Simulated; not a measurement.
# RbBr: why a crystal expands when it is heated

RbBr, cubic, space group Fm3̄m (No. 225). Phonons at six volumes (PBE) give the vibrational free energy that is added to the static energy. Triangles mark the minima; the curves are shifted so that they don't overlap.

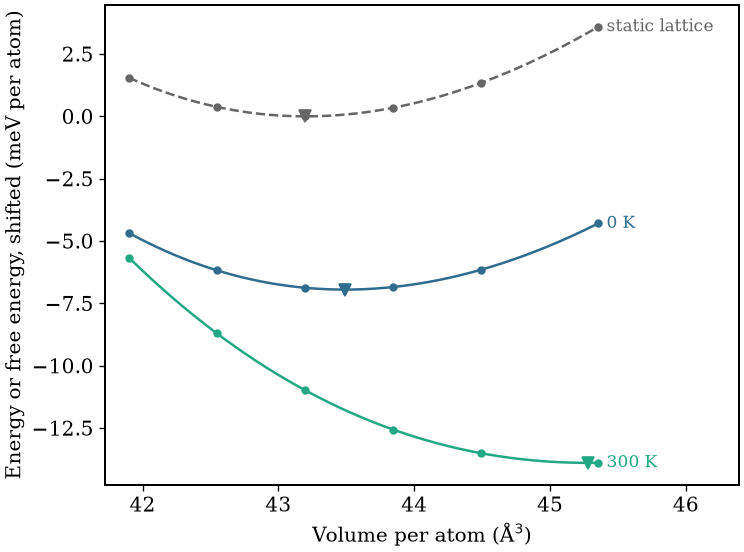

Zero-point vibrations alone move the best volume from 43.20 to 43.49 Å³ per atom, by 0.68 %. At 300 K the minimum lies at 45.28 Å³, 4.1 % above that at 0 K. Where phonons soften on expansion, a larger volume gains entropy, and with temperature that outweighs the elastic cost.

Unless a measurement is named, the values are calculated.

The run (DFPT phonons, PBE, RbBr, 2 atoms, k-mesh 8×8×8, cutoff 420 eV, q-mesh 4×4×4) took 3.4 min on 2 threads of Arm Neoverse V1, shared host.
